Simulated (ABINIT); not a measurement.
# BaS (Fm-3m): G0W0 in ABINIT against the plane-wave cutoff, part 2 of 2

Aim: move the plane-wave cutoff of a G0W0 run on BaS (Fm-3m) over a wide range.

ABINIT 10.8.3; LDA and many-body steps on it, plane waves. Known limits of the many-body steps: not at the basis limit; no spin-orbit coupling.

So far. Step 5 (Empty states on the mesh, 4×4×4 mesh, 38 bands): On this mesh the gap is 1.948 eV. Step 6 (Screening, 4×4×4 mesh, 34 bands, screening to 106.1 eV): Local fields lower ε∞ by 15 %.

**8. Screening, 4×4×4 mesh, 34 bands, screening to 106.1 eV**

This step: RPA screening on LDA, plane waves, norm-conserving pseudopotentials.

run.abi

```
acell 3*1.0 Angstrom
rprim 
  0.000000000000 3.193750000000 3.193750000000
  3.193750000000 0.000000000000 3.193750000000
  3.193750000000 3.193750000000 0.000000000000
ntypat 2
znucl 56 16
natom 2
typat 1 2
xred 
  0.000000000000 0.000000000000 0.000000000000
  0.500000000000 0.500000000000 0.500000000000
pp_dirpath "pseudos"
pseudos "Ba.upf, S.upf"
ecut 17
ngkpt 4 4 4
nshiftk 1
shiftk 0 0 0
kptopt 1
chksymbreak 0
istwfk *1
occopt 1
irdwfk 1
optdriver 3
nband 34
ecuteps 3.9
inclvkb 2
awtr 1
symchi 1
indata_prefix "in"
outdata_prefix "out"
tmpdata_prefix "tmp"
```

Launch:

```
OMP_NUM_THREADS=1 mpirun -n 4 abinit run.abi > log
```

Numbers of over 12 decimals in the logs are rounded to 6 here.

What it wrote:

```text
.Version 10.8.3 of ABINIT. v10.8.2 released Aug 2026.

 Symmetries : space group Fm -3 m (#225); Bravais cF (face-center cubic)
[... echo of the input left out ...]
== DATASET  1 ==================================================================
-   mpi_nproc: 4, omp_nthreads: 1 (-1 if OMP is not activated)

--- !DatasetInfo
iteration_state: {dtset: 1, }
dimensions: {natom: 2, nkpt: 8, mband: 34, nsppol: 1, nspinor: 1, nspden: 1, mpw: 1480, }
cutoff_energies: {ecut:  17.0, pawecutdg:  -1.0, }
electrons: {nelect:   1.60000000E+01, charge:   0.00000000E+00, occopt:   1.00000000E+00, tsmear:   1.00000000E-02, }

 SCREENING: Calculation of the susceptibility and dielectric matrices

 Based on a program developped by R.W. Godby, V. Olevano, G. Onida, and L. Reining.
 Incorporated in ABINIT by V. Olevano, G.-M. Rignanese, and M. Torrent.
.Using double precision arithmetic ; gwpc =  8

[... cell and pseudopotentials left out ...]
--------------------------------------------------------------------------------

 ==== K-mesh for the wavefunctions ====
 Number of points in the irreducible wedge :     8
[... list of points left out ...]
 Together with 48 symmetry operations and time-reversal symmetry
 yields    64 points in the full Brillouin Zone.

 ==== Q-mesh for the screening function ====
 Number of points in the irreducible wedge :     8
[... list of points left out ...]
 Together with 48 symmetry operations and time-reversal symmetry
 yields    64 points in the full Brillouin Zone.

 setmesh: FFT mesh size selected  =    24x   24x   24
          total number of points  =        13824

 vcoul_init : cutoff-mode = AUXILIARY_FUNCTION
 q-points for optical limit:   1
     1)      0.000010    0.000020    0.000030

- screening: taking advantage of time-reversal symmetry
- Maximum band index for partially occupied states nbvw = 8
- Remaining bands to be divided among processors   nbcw = 26
- Number of bands treated by each node ~6

 Number of electrons calculated from density =   16.0000; Expected =   16.0000
 average of density, n =  0.036391
 r_s =    1.8720
 omega_plasma =   18.4014 [eV]

 calculating chi0 at frequencies [eV] :
  1    0.000000E+00    0.000000E+00
  2    0.000000E+00    1.840140E+01

--------------------------------------------------------------------------------
  q-point number  1        q = ( 0.000000, 0.000000, 0.000000) [r.l.u.]
--------------------------------------------------------------------------------
[... chi0 elements left out ...]
 For q-point:  0.000010 0.000020 0.000030
  dielectric constant =   5.1187
  dielectric constant without local fields =   6.0164

  Average fulfillment of the sum rule on Im[epsilon] for q-point    1 :     52.28  [%]
[... wings left out ...]
  q-point number  2        q = ( 0.250000, 0.000000, 0.000000) [r.l.u.]
--------------------------------------------------------------------------------
[... chi0 elements left out ...]
  Average fulfillment of the sum rule on Im[epsilon] for q-point    2 :     80.48  [%]

 [... 6 further q-points ...]
```

Wall time 4.3 s (4 MPI ranks of Arm Neoverse V2, shared host); peak memory 0.39 GiB; 17 s of CPU time.

Numbers from this step:

| Quantity | Value |
| --- | --- |
| ε∞ with local fields, on this mesh, along the program's q direction | 5.119 |
| the same without local fields | 6.016 |
| plasma frequency | 18.40 eV |
| plane waves in the screening matrix | 169 |

**9. 17 Ha**

The self-energy is evaluated for the states that the input lists, and the levels follow from it, in one-shot runs by the linearised quasiparticle equation.

This step: G0W0 on LDA, plane waves, norm-conserving pseudopotentials.

Edit run.abi of step 8 so:

```diff
@@ -23,8 +23,17 @@
 irdwfk 1
-optdriver 3
+optdriver 4
 nband 34
+gwcalctyp 0
+ecutsigx 17
+symsigma 1
+nkptgw 2
+kptgw 
+  0.0000000000 0.0000000000 0.0000000000
+  0.5000000000 0.5000000000 0.0000000000
+bdgw 
+  6 12
+  7 10
 ecuteps 3.9
-inclvkb 2
-awtr 1
-symchi 1
+irdscr 1
+ppmodel 1
 indata_prefix "in"
```

What it wrote:

```text
.Version 10.8.3 of ABINIT. v10.8.2 released Aug 2026.

 Symmetries : space group Fm -3 m (#225); Bravais cF (face-center cubic)
[... echo of the input left out ...]
== DATASET  1 ==================================================================
-   mpi_nproc: 4, omp_nthreads: 1 (-1 if OMP is not activated)

--- !DatasetInfo
iteration_state: {dtset: 1, }
dimensions: {natom: 2, nkpt: 8, mband: 34, nsppol: 1, nspinor: 1, nspden: 1, mpw: 1480, }
cutoff_energies: {ecut:  17.0, pawecutdg:  -1.0, }
electrons: {nelect:   1.60000000E+01, charge:   0.00000000E+00, occopt:   1.00000000E+00, tsmear:   1.00000000E-02, }

 SIGMA: Calculation of the GW corrections

 Based on a program developped by R.W. Godby, V. Olevano, G. Onida, and L. Reining.
 Incorporated in ABINIT by V. Olevano, G.-M. Rignanese, and M. Torrent.
.Using double precision arithmetic ; gwpc =  8

[... cell and pseudopotentials left out ...]
--------------------------------------------------------------------------------

 ==== K-mesh for the wavefunctions ====
 Number of points in the irreducible wedge :     8
[... list of points left out ...]
 Together with 48 symmetry operations and time-reversal symmetry
 yields    64 points in the full Brillouin Zone.

 ==== Q-mesh for screening function ====
 Number of points in the irreducible wedge :     8
[... list of points left out ...]
 Together with 48 symmetry operations and time-reversal symmetry
 yields    64 points in the full Brillouin Zone.

 vcoul_init : cutoff-mode = AUXILIARY_FUNCTION
 q-points for optical limit:   1
     1)      0.000010    0.000020    0.000030
 setmesh: FFT mesh size selected  =    32x   32x   32
          total number of points  =        32768

 Number of electrons calculated from density =   16.0000; Expected =   16.0000
[...]
number of omega for Sigma on real axis              0
 max omega for Sigma on real axis  [eV]           0.00
 zcut for avoiding poles [eV]                     0.10

 EPSILON^-1 parameters (SCR file):
 dimension of the eps^-1 matrix on file            169
 dimension of the eps^-1 matrix used               169
 number of plane-waves for wavefunctions          1459
 number of bands                                    34
 number of q-points in IBZ                           8
 number of frequencies                               2
 number of real frequencies                          1
 number of imag frequencies                          1

 matrix elements of self-energy operator (all in [eV])

 Perturbative Calculation

--- !SelfEnergy_ee
iteration_state: {dtset: 1, }
kpoint     : [   0.000,    0.000,    0.000, ]
spin       : 1
KS_gap     :    3.323
QP_gap     :    4.693
Delta_QP_KS:    1.370
data: !SigmaeeData |
     Band     E0 <VxcDFT>   SigX SigC(E0)      Z dSigC/dE  Sig(E)    E-E0       E
        6   3.497 -12.513 -15.653   2.585   0.769  -0.300 -12.940  -0.426   3.071
        7   3.497 -12.513 -15.653   2.585   0.769  -0.300 -12.940  -0.426   3.071
        8   3.497 -12.513 -15.653   2.585   0.769  -0.300 -12.940  -0.426   3.071
[...]
--- !SelfEnergy_ee
iteration_state: {dtset: 1, }
kpoint     : [   0.500,    0.500,    0.000, ]
spin       : 1
KS_gap     :    2.079
QP_gap     :    3.512
Delta_QP_KS:    1.432
data: !SigmaeeData |
     Band     E0 <VxcDFT>   SigX SigC(E0)      Z dSigC/dE  Sig(E)    E-E0       E
[...]
9   5.446  -8.310  -4.176  -2.939   0.827  -0.209  -7.322   0.988   6.434
       10   9.359 -10.045  -4.958  -3.396   0.817  -0.224  -8.664   1.381  10.740

== END DATASET(S) ==============================================================
================================================================================

 -outvars: echo values of variables after computation  --------
           etotal      0.0000000000E+00
            nband          34
             nkpt           8
          spgroup         225
 [... the other variables as echoed above ...]

 Calculation completed.
```

It took 3.1 s on 4 MPI ranks; peak memory 0.39 GiB.

Numbers from this step:

- G0W0 gap on the points computed: 3.363 eV
- starting gap on the mesh: 1.948 eV
- k of the valence top: 0, 0, 0
- k of the conduction bottom: 0.5, 0.5, 0
- Z at the valence top: 0.769
- Z at the conduction bottom: 0.827
- least direct G0W0 gap on the computed points: 3.512 eV

The gap on the mesh goes from 1.95 eV to 3.36 eV, a correction of +1.41 eV.

**10. Screening, 4×4×4 mesh, 34 bands, screening to 106.1 eV**

This step: RPA screening on LDA, plane waves, norm-conserving pseudopotentials.

Edit run.abi of step 9 so:

```diff
@@ -14,3 +14,3 @@
 pseudos "Ba.upf, S.upf"
-ecut 17
+ecut 21
 ngkpt 4 4 4
@@ -23,17 +23,8 @@
 irdwfk 1
-optdriver 4
+optdriver 3
 nband 34
-gwcalctyp 0
-ecutsigx 17
-symsigma 1
-nkptgw 2
-kptgw 
-  0.0000000000 0.0000000000 0.0000000000
-  0.5000000000 0.5000000000 0.0000000000
-bdgw 
-  6 12
-  7 10
 ecuteps 3.9
-irdscr 1
-ppmodel 1
+inclvkb 2
+awtr 1
+symchi 1
 indata_prefix "in"
```

What it wrote:

```text
.Version 10.8.3 of ABINIT. v10.8.2 released Aug 2026.

 Symmetries : space group Fm -3 m (#225); Bravais cF (face-center cubic)
[... echo of the input left out ...]
== DATASET  1 ==================================================================
-   mpi_nproc: 4, omp_nthreads: 1 (-1 if OMP is not activated)

--- !DatasetInfo
iteration_state: {dtset: 1, }
dimensions: {natom: 2, nkpt: 8, mband: 34, nsppol: 1, nspinor: 1, nspden: 1, mpw: 2085, }
cutoff_energies: {ecut:  21.0, pawecutdg:  -1.0, }
[...]
--------------------------------------------------------------------------------
[... chi0 elements left out ...]
 For q-point:  0.000010 0.000020 0.000030
  dielectric constant =   5.1187
  dielectric constant without local fields =   6.0170

  Average fulfillment of the sum rule on Im[epsilon] for q-point    1 :     52.22  [%]
[... wings left out ...]
  q-point number  2        q = ( 0.250000, 0.000000, 0.000000) [r.l.u.]
--------------------------------------------------------------------------------
[... chi0 elements left out ...]
  Average fulfillment of the sum rule on Im[epsilon] for q-point    2 :     80.40  [%]

 [... 6 further q-points ...]
```

Run time: 4 s. Hardware: 4 MPI ranks; peak memory 0.42 GiB.

Numbers from this step:

| Item | Value |
| --- | --- |
| ε∞ with local fields, on this mesh, along the program's q direction | 5.119 |
| the same without local fields | 6.017 |
| plasma frequency | 18.40 eV |
| plane waves in the screening matrix | 169 |

**11. 21 Ha**

This step: G0W0 on LDA, plane waves, norm-conserving pseudopotentials.

Edit run.abi of step 10 so:

```diff
@@ -23,8 +23,17 @@
 irdwfk 1
-optdriver 3
+optdriver 4
 nband 34
+gwcalctyp 0
+ecutsigx 21
+symsigma 1
+nkptgw 2
+kptgw 
+  0.0000000000 0.0000000000 0.0000000000
+  0.5000000000 0.5000000000 0.0000000000
+bdgw 
+  6 12
+  7 10
 ecuteps 3.9
-inclvkb 2
-awtr 1
-symchi 1
+irdscr 1
+ppmodel 1
 indata_prefix "in"
```

What it wrote:

```text
.Version 10.8.3 of ABINIT. v10.8.2 released Aug 2026.

 Symmetries : space group Fm -3 m (#225); Bravais cF (face-center cubic)
[... echo of the input left out ...]
== DATASET  1 ==================================================================
-   mpi_nproc: 4, omp_nthreads: 1 (-1 if OMP is not activated)

--- !DatasetInfo
iteration_state: {dtset: 1, }
dimensions: {natom: 2, nkpt: 8, mband: 34, nsppol: 1, nspinor: 1, nspden: 1, mpw: 2085, }
cutoff_energies: {ecut:  21.0, pawecutdg:  -1.0, }
[...]
Band     E0 <VxcDFT>   SigX SigC(E0)      Z dSigC/dE  Sig(E)    E-E0       E
[...]
9   5.444  -8.311  -4.177  -2.939   0.827  -0.209  -7.323   0.988   6.433
       10   9.358 -10.044  -4.958  -3.397   0.817  -0.224  -8.664   1.380  10.737

== END DATASET(S) ==============================================================
================================================================================

 -outvars: echo values of variables after computation  --------
           etotal      0.0000000000E+00
            nband          34
             nkpt           8
          spgroup         225
 [... the other variables as echoed above ...]

 Calculation completed.
```

It took 3.2 s on 4 MPI ranks; peak memory 0.45 GiB; 12 s of CPU time.

This step gave:

```
G0W0 gap on the points computed              : 3.365 eV
starting gap on the mesh                     : 1.948 eV
k of the valence top                         : 0, 0, 0
k of the conduction bottom                   : 0.5, 0.5, 0
least direct G0W0 gap on the computed points : 3.514 eV
```

Against the run before, the gap moves by +0.002 eV.

**12. Screening, 4×4×4 mesh, 34 bands, screening to 106.1 eV**

This step: RPA screening on LDA, plane waves, norm-conserving pseudopotentials.

Edit run.abi of step 11 so:

```diff
@@ -14,3 +14,3 @@
 pseudos "Ba.upf, S.upf"
-ecut 21
+ecut 26
 ngkpt 4 4 4
@@ -23,17 +23,8 @@
 irdwfk 1
-optdriver 4
+optdriver 3
 nband 34
-gwcalctyp 0
-ecutsigx 21
-symsigma 1
-nkptgw 2
-kptgw 
-  0.0000000000 0.0000000000 0.0000000000
-  0.5000000000 0.5000000000 0.0000000000
-bdgw 
-  6 12
-  7 10
 ecuteps 3.9
-irdscr 1
-ppmodel 1
+inclvkb 2
+awtr 1
+symchi 1
 indata_prefix "in"
```

What it wrote:

```text
.Version 10.8.3 of ABINIT. v10.8.2 released Aug 2026.

 Symmetries : space group Fm -3 m (#225); Bravais cF (face-center cubic)
[... echo of the input left out ...]
== DATASET  1 ==================================================================
-   mpi_nproc: 4, omp_nthreads: 1 (-1 if OMP is not activated)

--- !DatasetInfo
iteration_state: {dtset: 1, }
dimensions: {natom: 2, nkpt: 8, mband: 34, nsppol: 1, nspinor: 1, nspden: 1, mpw: 2788, }
cutoff_energies: {ecut:  26.0, pawecutdg:  -1.0, }
[...]
--------------------------------------------------------------------------------
[... chi0 elements left out ...]
 For q-point:  0.000010 0.000020 0.000030
  dielectric constant =   5.1183
  dielectric constant without local fields =   6.0167

  Average fulfillment of the sum rule on Im[epsilon] for q-point    1 :     52.20  [%]
[... wings left out ...]
  q-point number  2        q = ( 0.250000, 0.000000, 0.000000) [r.l.u.]
--------------------------------------------------------------------------------
[... chi0 elements left out ...]
  Average fulfillment of the sum rule on Im[epsilon] for q-point    2 :     80.39  [%]

 [... 6 further q-points ...]
```

Run time: 5 s. Hardware: 4 MPI ranks; peak memory 0.48 GiB; 20 s of CPU time.

Numbers from this step:

* ε∞ with local fields, on this mesh, along the program's q direction: 5.118
* the same without local fields: 6.017
* plasma frequency: 18.40 eV
* plane waves in the screening matrix: 169

**13. 26 Ha**

This step: G0W0 on LDA, plane waves, norm-conserving pseudopotentials.

Edit run.abi of step 12 so:

```diff
@@ -23,8 +23,17 @@
 irdwfk 1
-optdriver 3
+optdriver 4
 nband 34
+gwcalctyp 0
+ecutsigx 26
+symsigma 1
+nkptgw 2
+kptgw 
+  0.0000000000 0.0000000000 0.0000000000
+  0.5000000000 0.5000000000 0.0000000000
+bdgw 
+  6 12
+  7 10
 ecuteps 3.9
-inclvkb 2
-awtr 1
-symchi 1
+irdscr 1
+ppmodel 1
 indata_prefix "in"
```

What it wrote:

```text
.Version 10.8.3 of ABINIT. v10.8.2 released Aug 2026.

 Symmetries : space group Fm -3 m (#225); Bravais cF (face-center cubic)
[... echo of the input left out ...]
== DATASET  1 ==================================================================
-   mpi_nproc: 4, omp_nthreads: 1 (-1 if OMP is not activated)

--- !DatasetInfo
iteration_state: {dtset: 1, }
dimensions: {natom: 2, nkpt: 8, mband: 34, nsppol: 1, nspinor: 1, nspden: 1, mpw: 2788, }
cutoff_energies: {ecut:  26.0, pawecutdg:  -1.0, }
[...]
Band     E0 <VxcDFT>   SigX SigC(E0)      Z dSigC/dE  Sig(E)    E-E0       E
[...]
9   5.444  -8.311  -4.177  -2.938   0.827  -0.209  -7.322   0.989   6.433
       10   9.358 -10.044  -4.957  -3.397   0.817  -0.224  -8.664   1.380  10.737

== END DATASET(S) ==============================================================
================================================================================

 -outvars: echo values of variables after computation  --------
           etotal      0.0000000000E+00
            nband          34
             nkpt           8
          spgroup         225
 [... the other variables as echoed above ...]

 Calculation completed.
```

Elapsed: 3.4 s, on 4 MPI ranks; peak memory 0.5 GiB; 13 s of CPU time.

Numbers from this step:

- G0W0 gap on the points computed: 3.366 eV
- starting gap on the mesh: 1.948 eV
- k of the valence top: 0, 0, 0
- k of the conduction bottom: 0.5, 0.5, 0
- least direct G0W0 gap on the computed points: 3.515 eV

Against the run before, the gap moves by +0.001 eV.

**14. Side by side**

Times are wall times on 4 MPI ranks of Arm Neoverse V2, shared host, good to a factor of about two. A run's time includes the screening step that it read.

| run | mesh | bands | screening cutoff (eV) | DFT gap (eV) | gap on the mesh (eV) | direct (eV) | ε∞ used | time |
| --- | --- | --- | --- | --- | --- | --- | --- | --- |
| 13 Ha | 4×4×4 | 34 | 106.1 | 1.948 | 3.353 | 3.501 | 5.12 | 7.2 s |
| 17 Ha | 4×4×4 | 34 | 106.1 | 1.948 | 3.363 | 3.512 | 5.12 | 7.3 s |
| 21 Ha | 4×4×4 | 34 | 106.1 | 1.948 | 3.365 | 3.514 | 5.12 | 7.2 s |
| 26 Ha | 4×4×4 | 34 | 106.1 | 1.948 | 3.366 | 3.515 | 5.12 | 8.3 s |

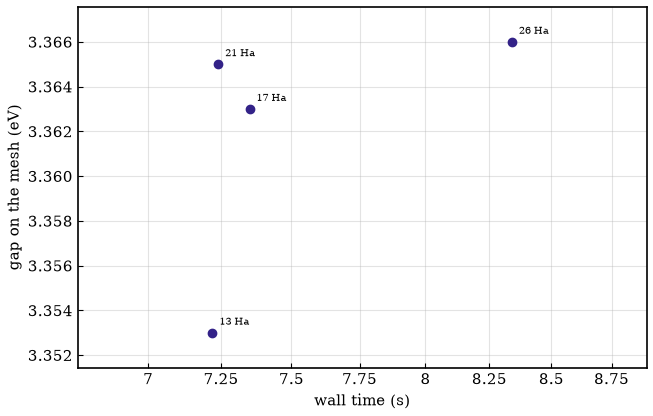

Result against wall time.

**15. What came out**

```yaml
13_ha: 3.353 eV
17_ha: 3.363 eV
21_ha: 3.365 eV
26_ha: 3.366 eV
known_limits: not at the basis limit; no spin-orbit coupling
```

What this shows: The setting moved: plane-wave cutoff. From 13 Ha to 26 Ha the gap moves by +0.01 eV. It holds to 0.03 eV from 13 Ha on. Bands and screening cutoff are coupled, so a series along one setting does not show full convergence. Bands and cutoff are finite, so the gap is not at the basis limit. The miss can reach some tenths of an eV and take either sign; the mesh is an error of its own. In the G0W0 runs levels were corrected at 2 k points alone, so a gap called «on the mesh» is the least over those, and an edge elsewhere would be missed. The many-body steps are scalar-relativistic: spin-orbit coupling is not in them.

[Paths, hosts, dates, memory and timing lines, banners, echoed tables and standing remarks are left out of the program output.]

[Logs are printed without paths, hosts, clocks, repeated set-up lines and the standing remarks that a program may print on its own settings, such as how far it seeks lower states.]

[Runs of the session that timed out or met a known fault of the program may be left out.]

[Hosts, paths, dates, database ids (printed as entryN), source tags and the programs' standing remarks are cut or masked in the printed files.]

[G0W0 gaps are taken among the corrected bands and points alone; a level outside them can change the order at an edge.]

[Where the unnamed code stands beside ABINIT at settings called matched, ABINIT's density can come from a denser mesh and the files from another edition; pairs whose starting gaps differed by over 0.03 eV were left out, so agreement reads better than it is.]
